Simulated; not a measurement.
C6H14S: molecular dynamics

- system: C6H14S, SMILES CCSC(C)(C)C
- method: RKS PBE-d3bjatm/6-31G*

The geometry comes from this level: PBE0-D4/def2-TZVP. Figures and captions count atoms from 1; the log counts them from 0 in places.

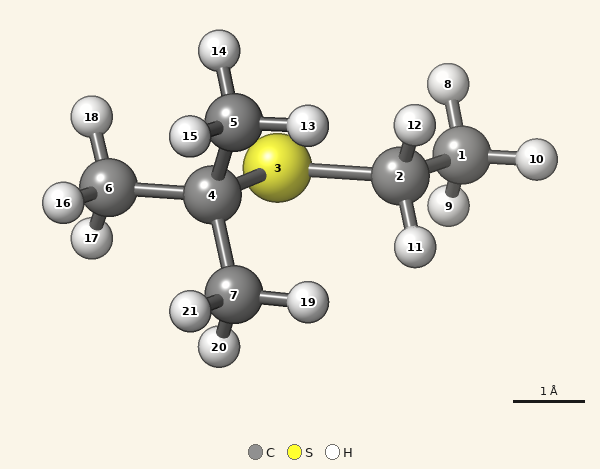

**Figure 1.** The input geometry (ball-and-stick view, seen at a tilt; atoms are numbered from 1 in the order of the input).

### The input
```yaml
crystal:
  periodic: [false, false, false]
  atoms:
    - {symbol: C, position_ang: [1.550809, -2.063700, -1.918250]}
    - {symbol: C, position_ang: [1.157246, -0.800371, -1.175240]}
    - {symbol: S, position_ang: [-0.303605, -1.148676, -0.173311]}
    - {symbol: C, position_ang: [-0.657008, 0.445796, 0.659226]}
    - {symbol: C, position_ang: [-0.965212, 1.536010, -0.356824]}
    - {symbol: C, position_ang: [-1.893425, 0.155928, 1.501783]}
    - {symbol: C, position_ang: [0.498623, 0.859939, 1.558620]}
    - {symbol: H, position_ang: [0.744347, -2.402329, -2.572350]}
    - {symbol: H, position_ang: [1.782446, -2.872966, -1.222316]}
    - {symbol: H, position_ang: [2.434522, -1.881228, -2.534201]}
    - {symbol: H, position_ang: [1.976348, -0.471182, -0.531567]}
    - {symbol: H, position_ang: [0.935726, 0.000387, -1.884656]}
    - {symbol: H, position_ang: [-0.097153, 1.766931, -0.977683]}
    - {symbol: H, position_ang: [-1.786572, 1.238437, -1.011109]}
    - {symbol: H, position_ang: [-1.251296, 2.457383, 0.161085]}
    - {symbol: H, position_ang: [-2.187127, 1.057476, 2.047048]}
    - {symbol: H, position_ang: [-1.697603, -0.634988, 2.229343]}
    - {symbol: H, position_ang: [-2.733034, -0.153622, 0.875355]}
    - {symbol: H, position_ang: [1.402713, 1.070875, 0.983766]}
    - {symbol: H, position_ang: [0.727558, 0.077667, 2.284494]}
    - {symbol: H, position_ang: [0.237398, 1.772830, 2.103990]}
basis:
  gaussian: {orbitals: "6-31G*"}
hamiltonian: {xc: {name: PBE}, dispersion: d3bjatm}
md: {timestep: 1 fs, n_steps: 30, ensemble: nvt_langevin, temperature: 300, initial_velocities: maxwell_boltzmann, friction: 0.01, seed: 769}
```

Command:
```bash
dft run in.yaml --threads 2 --pin off --events-out ev --progress --plain --max-ram 22528MiB --backend cpu
```

### Output
```
Functional definition: PBE
  name "PBE"
  cite "Perdew, Burke & Ernzerhof, Phys. Rev. Lett. 77, 3865 (1996) doi:10.1103/PhysRevLett.77.3865"
  parent pbe
  parameter kappa = 0.804
  parameter beta = 0.06672455060314922
  exchange = pbe_x(kappa = kappa, mu = beta*pi^2/3)
  correlation = pbe_c(beta = beta)
1836 factors; their error is unknown
mean field evaluation 1: about -17255.3020 eV, gradient 8.3e1 eV
mean field evaluation 2: about -17234.6504 eV, gradient 1.2e2 eV
mean field evaluation 4: about -17271.7731 eV, gradient 7.2e0 eV
mean field evaluation 8: about -17271.8958 eV, gradient 1.4e-1 eV
mean field evaluation 16: about -17271.7727 eV, gradient 5.1e-4 eV
mean field -17271.77266611 eV, -634.7259382516 hartree, gradient 2.1e-5 eV, S^2 0.000000; 0 other end points of the search recorded, 0 dependent functions left out
the calculation of the forces begins
reference -17271.77269539 eV, -634.7259393275 hartree; 33, 33 occupied and 104, 104 virtual orbitals, 1836 factors
md step     0: t =     0.00 fs  T =   285.7 K  F+E_penalty+E_count = -17272.32510196 eV  E_kin = 0.775560 eV  (30 SCF iters)
these checks for a lower state are left out or cut short: starts, cluster_reference, orbital_swaps, neighbouring_geometries, increment
1836 factors; their error is unknown
mean field -17271.71177075 eV, -634.7237003884 hartree, gradient 9.1e-6 eV, S^2 0.000000; 0 other end points of the search recorded, 0 dependent functions left out
the calculation of the forces begins
reference -17271.71180000 eV, -634.7237014634 hartree; 33, 33 occupied and 104, 104 virtual orbitals, 1836 factors
md step     1: t =     1.00 fs  T =   264.6 K  F+E_penalty+E_count = -17272.26409609 eV  E_kin = 0.718341 eV  (31 SCF iters, 3 dispersion substeps)
[... from here on the SCF iterations and repeated set-up lines of each step are left out, up to the last step ...]
md step     2: t =     2.00 fs  T =   243.6 K  F+E_penalty+E_count = -17272.16992762 eV  E_kin = 0.661296 eV  (31 SCF iters, 3 dispersion substeps)
md step     3: t =     3.00 fs  T =   206.9 K  F+E_penalty+E_count = -17272.11040966 eV  E_kin = 0.561656 eV  (31 SCF iters, 3 dispersion substeps)
md step     4: t =     4.00 fs  T =   200.0 K  F+E_penalty+E_count = -17272.08079357 eV  E_kin = 0.542763 eV  (31 SCF iters, 3 dispersion substeps)
md step     5: t =     5.00 fs  T =   180.1 K  F+E_penalty+E_count = -17272.02352296 eV  E_kin = 0.488757 eV  (31 SCF iters, 3 dispersion substeps)
md step     6: t =     6.00 fs  T =   152.3 K  F+E_penalty+E_count = -17271.94036422 eV  E_kin = 0.413505 eV  (31 SCF iters, 3 dispersion substeps)
md step     7: t =     7.00 fs  T =   134.8 K  F+E_penalty+E_count = -17271.89319300 eV  E_kin = 0.365842 eV  (31 SCF iters, 3 dispersion substeps)
md step     8: t =     8.00 fs  T =   152.9 K  F+E_penalty+E_count = -17271.91786525 eV  E_kin = 0.414925 eV  (31 SCF iters, 3 dispersion substeps)
md step     9: t =     9.00 fs  T =   192.3 K  F+E_penalty+E_count = -17272.00340366 eV  E_kin = 0.522023 eV  (31 SCF iters, 3 dispersion substeps)
md step    10: t =    10.00 fs  T =   239.6 K  F+E_penalty+E_count = -17272.09534564 eV  E_kin = 0.650502 eV  (31 SCF iters, 3 dispersion substeps)
md step    11: t =    11.00 fs  T =   247.5 K  F+E_penalty+E_count = -17272.12637182 eV  E_kin = 0.671862 eV  (31 SCF iters, 3 dispersion substeps)
md step    12: t =    12.00 fs  T =   226.8 K  F+E_penalty+E_count = -17272.08901899 eV  E_kin = 0.615585 eV  (31 SCF iters, 3 dispersion substeps)
md step    13: t =    13.00 fs  T =   208.3 K  F+E_penalty+E_count = -17272.04549338 eV  E_kin = 0.565471 eV  (31 SCF iters, 3 dispersion substeps)
md step    14: t =    14.00 fs  T =   202.2 K  F+E_penalty+E_count = -17272.03471401 eV  E_kin = 0.548795 eV  (31 SCF iters, 3 dispersion substeps)
md step    15: t =    15.00 fs  T =   207.9 K  F+E_penalty+E_count = -17272.02780684 eV  E_kin = 0.564291 eV  (31 SCF iters, 3 dispersion substeps)
md step    16: t =    16.00 fs  T =   191.7 K  F+E_penalty+E_count = -17271.98527143 eV  E_kin = 0.520423 eV  (31 SCF iters, 3 dispersion substeps)
md step    17: t =    17.00 fs  T =   170.3 K  F+E_penalty+E_count = -17271.93194576 eV  E_kin = 0.462176 eV  (31 SCF iters, 3 dispersion substeps)
md step    18: t =    18.00 fs  T =   169.6 K  F+E_penalty+E_count = -17271.91308825 eV  E_kin = 0.460455 eV  (31 SCF iters, 3 dispersion substeps)
md step    19: t =    19.00 fs  T =   183.7 K  F+E_penalty+E_count = -17271.95155783 eV  E_kin = 0.498719 eV  (32 SCF iters, 3 dispersion substeps)
md step    20: t =    20.00 fs  T =   203.4 K  F+E_penalty+E_count = -17272.03259706 eV  E_kin = 0.552132 eV  (31 SCF iters, 3 dispersion substeps)
md step    21: t =    21.00 fs  T =   217.3 K  F+E_penalty+E_count = -17272.10390372 eV  E_kin = 0.589824 eV  (30 SCF iters, 3 dispersion substeps)
md step    22: t =    22.00 fs  T =   214.2 K  F+E_penalty+E_count = -17272.10546002 eV  E_kin = 0.581333 eV  (31 SCF iters, 3 dispersion substeps)
md step    23: t =    23.00 fs  T =   197.3 K  F+E_penalty+E_count = -17272.03828853 eV  E_kin = 0.535479 eV  (31 SCF iters, 3 dispersion substeps)
md step    24: t =    24.00 fs  T =   178.4 K  F+E_penalty+E_count = -17271.97363244 eV  E_kin = 0.484222 eV  (31 SCF iters, 3 dispersion substeps)
md step    25: t =    25.00 fs  T =   173.4 K  F+E_penalty+E_count = -17271.94226344 eV  E_kin = 0.470815 eV  (31 SCF iters, 3 dispersion substeps)
md step    26: t =    26.00 fs  T =   169.3 K  F+E_penalty+E_count = -17271.92015328 eV  E_kin = 0.459668 eV  (31 SCF iters, 3 dispersion substeps)
md step    27: t =    27.00 fs  T =   161.8 K  F+E_penalty+E_count = -17271.88703664 eV  E_kin = 0.439236 eV  (31 SCF iters, 3 dispersion substeps)
md step    28: t =    28.00 fs  T =   149.0 K  F+E_penalty+E_count = -17271.84082918 eV  E_kin = 0.404330 eV  (30 SCF iters, 3 dispersion substeps)
md step    29: t =    29.00 fs  T =   140.3 K  F+E_penalty+E_count = -17271.80779513 eV  E_kin = 0.380965 eV  (31 SCF iters, 3 dispersion substeps)
these checks for a lower state are left out or cut short: starts, cluster_reference, orbital_swaps, neighbouring_geometries, increment
1836 factors; their error is unknown
mean field -17271.29760122 eV, -634.7084799387 hartree, gradient 1.4e-5 eV, S^2 0.000000; 0 other end points of the search recorded, 0 dependent functions left out
the calculation of the forces begins
reference -17271.29763087 eV, -634.7084810284 hartree; 33, 33 occupied and 104, 104 virtual orbitals, 1836 factors
1836 factors; their error is unknown
mean field evaluation 256: about -17271.2971 eV, gradient 4.7e-1 eV
mean field -17271.29760122 eV, -634.7084799387 hartree, gradient 1.4e-5 eV, S^2 0.000000; 1 other end points of the search recorded, 0 dependent functions left out
the calculation of the forces begins
reference -17271.29763087 eV, -634.7084810284 hartree; 33, 33 occupied and 104, 104 virtual orbitals, 1836 factors
md step    30: t =    30.00 fs  T =   140.2 K  F+E_penalty+E_count = -17271.82357502 eV  E_kin = 0.380493 eV  (51 SCF iters, 3 dispersion substeps)
```

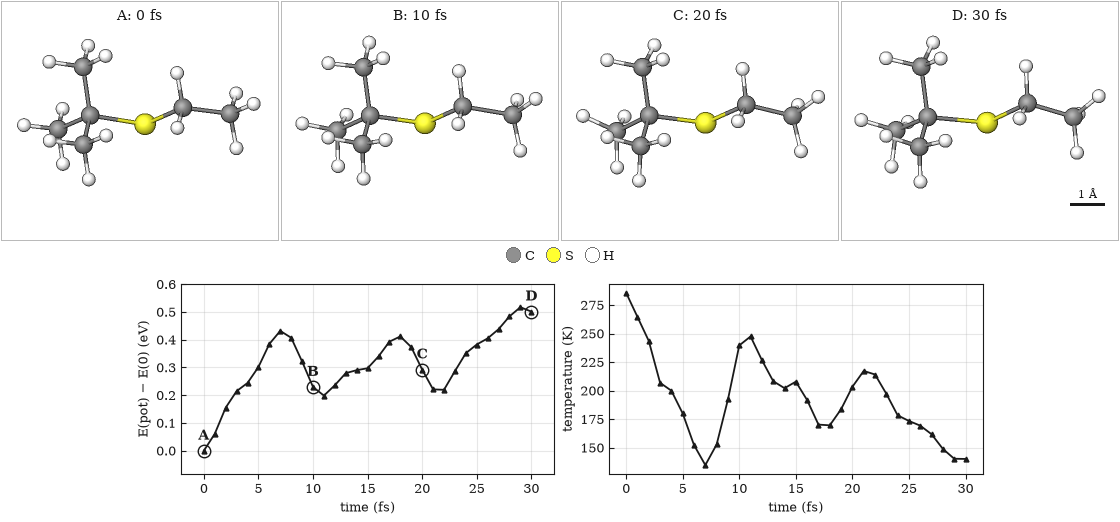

**Figure 2.** Frames of the molecular dynamics (ball-and-stick, seen at a tilt) above the curves, on which the letters mark them. The trajectory kept here has 31 frames over 30 fs. The temperature starts at 286 K, ranges from 135 to 286 K and averages 179 K over the second half. The potential energy ends 0.502 eV above its first value. After an unweighted best fit of the last frame on the first, the root-mean-square displacement is 0.28 Å, and H8 has moved furthest (0.50 Å).

```
Total energy: -17271.82360467 eV, -634.7278102092 hartree
Atom 0 at     1.710371    -2.205774    -1.796599 Å, force     0.746241    -0.136048    -0.136510 eV/Å
Atom 1 at     1.209268    -0.869556    -1.290361 Å, force    -1.589678     0.377014    -0.825621 eV/Å
Atom 2 at    -0.293090    -1.183900    -0.232052 Å, force     0.105392     0.757428     0.626880 eV/Å
Atom 3 at    -0.688166     0.475013     0.733891 Å, force    -0.092340     0.172580    -0.908570 eV/Å
Atom 4 at    -0.914471     1.607125    -0.353330 Å, force    -0.360997    -0.875255    -0.525508 eV/Å
Atom 5 at    -1.991539     0.168744     1.504458 Å, force     0.226444     0.204097     0.917641 eV/Å
Atom 6 at     0.423201     0.924438     1.722697 Å, force    -0.211703     1.325857    -1.392960 eV/Å
Atom 7 at     0.911535    -2.909365    -2.054971 Å, force    -0.307445     0.087603    -0.432818 eV/Å
Atom 8 at     2.232203    -2.705038    -0.962753 Å, force     0.401188    -0.062005    -0.255466 eV/Å
Atom 9 at     2.379848    -2.024218    -2.694396 Å, force    -0.410100    -0.455796     0.837663 eV/Å
Atom 10 at     1.958234    -0.387778    -0.696270 Å, force     0.785656     0.583058     0.550688 eV/Å
Atom 11 at     0.950559    -0.206249    -2.162785 Å, force     0.009195    -0.256905     0.628340 eV/Å
Atom 12 at     0.052798     1.915906    -0.803610 Å, force    -0.171353    -0.039809     0.165301 eV/Å
Atom 13 at    -1.575917     1.264870    -1.219629 Å, force     0.615898     0.111879     0.991629 eV/Å
Atom 14 at    -1.409126     2.502520     0.071596 Å, force     0.184870    -0.087993     0.194575 eV/Å
Atom 15 at    -2.445657     1.127316     1.882131 Å, force    -0.158759    -0.462880    -0.847738 eV/Å
Atom 16 at    -1.780842    -0.318379     2.470312 Å, force     0.418393    -0.371011    -0.021094 eV/Å
Atom 17 at    -2.680077    -0.534041     0.999929 Å, force    -0.179555     0.645970    -0.262141 eV/Å
Atom 18 at     1.393333     0.986420     1.189878 Å, force    -0.111128     0.211257    -0.005100 eV/Å
Atom 19 at     0.595357     0.253514     2.544178 Å, force    -0.250989    -0.539129     0.799874 eV/Å
Atom 20 at     0.158904     1.985709     2.071102 Å, force     0.350769    -1.189912    -0.099067 eV/Å
Dipole moment:     0.173940     0.297971     0.014651 e Å
```

### Trajectory as extended XYZ (Å, eV, eV/Å), 5 of the 31 frames kept, from step=0 to step=30
```
21
Properties=species:S:1:pos:R:3:forces:R:3 step=0 time_fs=0.0 energy=-17272.32510 temperature=285.7
C     1.5508   -2.0637   -1.9183    0.0219   0.0056  -0.0144
C     1.1572   -0.8004   -1.1752    0.0928   0.0094  -0.0681
S    -0.3036   -1.1487   -0.1733   -0.3714  -0.6380   0.0611
C    -0.6570    0.4458    0.6592   -0.0148   0.1423   0.0613
C    -0.9652    1.5360   -0.3568   -0.0181   0.0146  -0.0100
C    -1.8934    0.1559    1.5018   -0.0231  -0.0114   0.0137
C     0.4986    0.8599    1.5586    0.0082   0.0027   0.0249
H     0.7443   -2.4023   -2.5724   -0.2580  -0.1199  -0.2215
H     1.7824   -2.8730   -1.2223    0.0815  -0.2737   0.2200
H     2.4345   -1.8812   -2.5342    0.2941   0.0514  -0.2085
H     1.9763   -0.4712   -0.5316    0.3128   0.1356   0.1936
H     0.9357    0.0004   -1.8847   -0.0341   0.2931  -0.2583
H    -0.0972    1.7669   -0.9777    0.2930   0.0922  -0.2258
H    -1.7866    1.2384   -1.0111   -0.2783  -0.0829  -0.2275
H    -1.2513    2.4574    0.1611   -0.0937   0.3167   0.1563
H    -2.1871    1.0575    2.0470   -0.1080   0.2935   0.1867
H    -1.6976   -0.6350    2.2293    0.0494  -0.2612   0.2570
H    -2.7330   -0.1536    0.8754   -0.2971  -0.1006  -0.1960
H     1.4027    1.0709    0.9838    0.3239   0.0770  -0.1858
H     0.7276    0.0777    2.2845    0.0886  -0.2523   0.2539
H     0.2374    1.7728    2.1040   -0.0692   0.3059   0.1873
21
Properties=species:S:1:pos:R:3:forces:R:3 step=8 time_fs=8.0 energy=-17271.91786 temperature=152.9
C     1.6100   -2.1423   -1.9064   -0.3311   1.2983   0.2297
C     1.1549   -0.7857   -1.1595    0.2020  -1.0911  -2.1037
S    -0.3043   -1.1290   -0.1854   -0.2493  -1.0942   0.3551
C    -0.6578    0.4412    0.6612   -1.0706   0.1845  -0.1870
C    -0.9341    1.5296   -0.3666   -1.4302   1.2059   0.0091
C    -1.9169    0.1548    1.5185   -0.2005   0.8550   0.4008
C     0.4403    0.8774    1.5713    0.4406   0.4707   1.5222
H     0.7463   -2.5989   -2.4327    0.1873   0.3419  -0.1770
H     1.9130   -2.9180   -1.1727    0.3981   0.3914  -0.1754
H     2.4194   -1.8409   -2.6485   -0.6654  -0.6836   0.7754
H     2.0036   -0.4257   -0.5914    0.4031   0.2804   0.5226
H     0.9015   -0.0331   -1.9525    0.2633  -0.3123   0.3725
H    -0.0125    1.8194   -0.8773    0.1873   0.0770  -0.3043
H    -1.7525    1.3293   -1.1290    0.8228  -0.2355   0.6819
H    -1.2969    2.4414    0.2014    0.3587  -0.4602  -0.4292
H    -2.2657    1.1114    2.0627    0.0883  -0.9786  -1.1549
H    -1.7182   -0.5173    2.3586    0.3734  -0.4488   0.0429
H    -2.6745   -0.3431    0.8855   -0.3296   0.5004   0.2121
H     1.4257    0.9906    1.1164    0.2122   0.3175  -0.4490
H     0.5860    0.1060    2.3451   -0.0438   0.0687   0.2208
H     0.1454    1.8467    2.0823    0.3832  -0.6875  -0.3645
21
Properties=species:S:1:pos:R:3:forces:R:3 step=15 time_fs=15.0 energy=-17272.02781 temperature=207.9
C     1.6358   -2.1678   -1.8660   -0.1358   0.8250   0.2830
C     1.1768   -0.8229   -1.2173    0.7168   0.4475  -0.1339
S    -0.3000   -1.1302   -0.1928   -0.2308  -0.9510   0.1598
C    -0.6914    0.4474    0.6579    0.5697   0.3407   0.5352
C    -0.9197    1.5418   -0.3649   -0.1251   0.7195   0.1357
C    -1.9334    0.1593    1.5395    0.2019  -0.2634  -1.0169
C     0.4313    0.8971    1.6223   -0.1295  -0.2843   0.0796
H     0.7849   -2.6482   -2.3738    0.0447  -0.2877   0.2356
H     2.1845   -2.8264   -1.1825   -0.5906  -0.2717   0.5012
H     2.3921   -1.9932   -2.6211    0.3232   0.5378  -0.7261
H     1.9904   -0.3728   -0.5721   -0.4656  -0.3848  -0.5384
H     0.9176   -0.0674   -2.0095    0.2343  -0.4824   0.3497
H     0.0311    1.8597   -0.8299   -0.0636  -0.1368  -0.1158
H    -1.6243    1.2367   -1.1442   -0.1794  -0.0009  -0.2006
H    -1.3127    2.4426    0.1568   -0.0400  -0.0961  -0.1857
H    -2.3900    1.1231    1.8090    0.2449   0.0431   0.7041
H    -1.6101   -0.5068    2.3756   -0.6123   0.4851  -0.1764
H    -2.7181   -0.3129    0.9259    0.0013  -0.4056   0.0869
H     1.4165    1.0581    1.1122   -0.4193  -0.3744   0.4248
H     0.4472    0.1798    2.4821    0.6199   0.3105  -0.5110
H     0.1281    1.8688    2.0402    0.0353   0.2299   0.1093
21
Properties=species:S:1:pos:R:3:forces:R:3 step=22 time_fs=22.0 energy=-17272.10546 temperature=214.2
C     1.6708   -2.1746   -1.8254    0.1615  -0.5670  -0.5615
C     1.1958   -0.8578   -1.2702   -0.3243   0.1807   1.3325
S    -0.3009   -1.1460   -0.2057   -0.0946  -0.3145   0.1304
C    -0.7074    0.4525    0.6757    1.1898   0.4980   0.7983
C    -0.9151    1.5768   -0.3606    0.6628  -0.7496  -0.0105
C    -1.9540    0.1607    1.5295    0.1627  -0.4417  -0.3418
C     0.4272    0.9127    1.6756   -0.2182  -0.0225  -1.0689
H     0.8344   -2.7876   -2.2205    0.0766   0.1476   0.0593
H     2.1921   -2.7813   -1.0662    0.0239   0.0318  -0.0691
H     2.3482   -1.9779   -2.6882   -0.0340  -0.1706   0.3476
H     1.9569   -0.3970   -0.6243    0.2271   0.0805  -0.0684
H     0.9579   -0.1698   -2.0604   -0.3043   0.6401  -0.6958
H     0.0561    1.8416   -0.8378   -0.3082   0.0817   0.2269
H    -1.5545    1.1950   -1.1440   -0.5629  -0.0758  -0.5875
H    -1.3777    2.4583    0.0782   -0.0636   0.4715   0.2687
H    -2.4335    1.0952    1.7961   -0.1041   0.6733   0.4014
H    -1.6835   -0.3955    2.4470   -0.1180   0.0468  -0.1806
H    -2.7246   -0.3941    0.9849   -0.0958  -0.3272  -0.2212
H     1.4007    1.0253    1.1791    0.1194  -0.0422  -0.2416
H     0.5861    0.2798    2.5422   -0.1728  -0.6294   0.2908
H     0.1745    1.9047    2.0496   -0.2232   0.4883   0.1909
21
Properties=species:S:1:pos:R:3:forces:R:3 step=30 time_fs=30.0 energy=-17271.82357 temperature=140.2
C     1.7104   -2.2058   -1.7966    0.7462  -0.1360  -0.1365
C     1.2093   -0.8696   -1.2904   -1.5897   0.3770  -0.8256
S    -0.2931   -1.1839   -0.2321    0.1054   0.7574   0.6269
C    -0.6882    0.4750    0.7339   -0.0923   0.1726  -0.9086
C    -0.9145    1.6071   -0.3533   -0.3610  -0.8753  -0.5255
C    -1.9915    0.1687    1.5045    0.2264   0.2041   0.9176
C     0.4232    0.9244    1.7227   -0.2117   1.3259  -1.3930
H     0.9115   -2.9094   -2.0550   -0.3074   0.0876  -0.4328
H     2.2322   -2.7050   -0.9628    0.4012  -0.0620  -0.2555
H     2.3798   -2.0242   -2.6944   -0.4101  -0.4558   0.8377
H     1.9582   -0.3878   -0.6963    0.7857   0.5831   0.5507
H     0.9506   -0.2062   -2.1628    0.0092  -0.2569   0.6283
H     0.0528    1.9159   -0.8036   -0.1714  -0.0398   0.1653
H    -1.5759    1.2649   -1.2196    0.6159   0.1119   0.9916
H    -1.4091    2.5025    0.0716    0.1849  -0.0880   0.1946
H    -2.4457    1.1273    1.8821   -0.1588  -0.4629  -0.8477
H    -1.7808   -0.3184    2.4703    0.4184  -0.3710  -0.0211
H    -2.6801   -0.5340    0.9999   -0.1796   0.6460  -0.2621
H     1.3933    0.9864    1.1899   -0.1111   0.2113  -0.0051
H     0.5954    0.2535    2.5442   -0.2510  -0.5391   0.7999
H     0.1589    1.9857    2.0711    0.3508  -1.1899  -0.0991
```

### Summary

```tsv
quantity	value
outcome	finished
mean temperature over the second half	179 K
trajectory	30 steps, 30 fs
ensemble	nvt_langevin
temperature in the input	300 K
time step	1 fs
potential energy (last step)	−17271.8236 eV
mean-field energy (last step)	−17271.2976 eV
dispersion energy (last step)	−0.5260 eV
SCF solution under orbital rotations (last step)	stable
largest force (length of the vector) (last step)	1.935 eV/Å
dipole moment (last step)	1.66 D
hardware	2 CPU threads, shared host
wall time	95 s (CPU time 3 min)
peak memory	0.26 GiB
```

So short a trajectory is not equilibrated. The logged temperature at the start can lie below the typed one, since it is counted over all degrees of freedom. The mean temperature stays far from the 300 K of the thermostat over the second half: the run isn't equilibrated.

Hardware: 2 threads of AMD EPYC 7R13. The machine was shared, and the program was a development build.
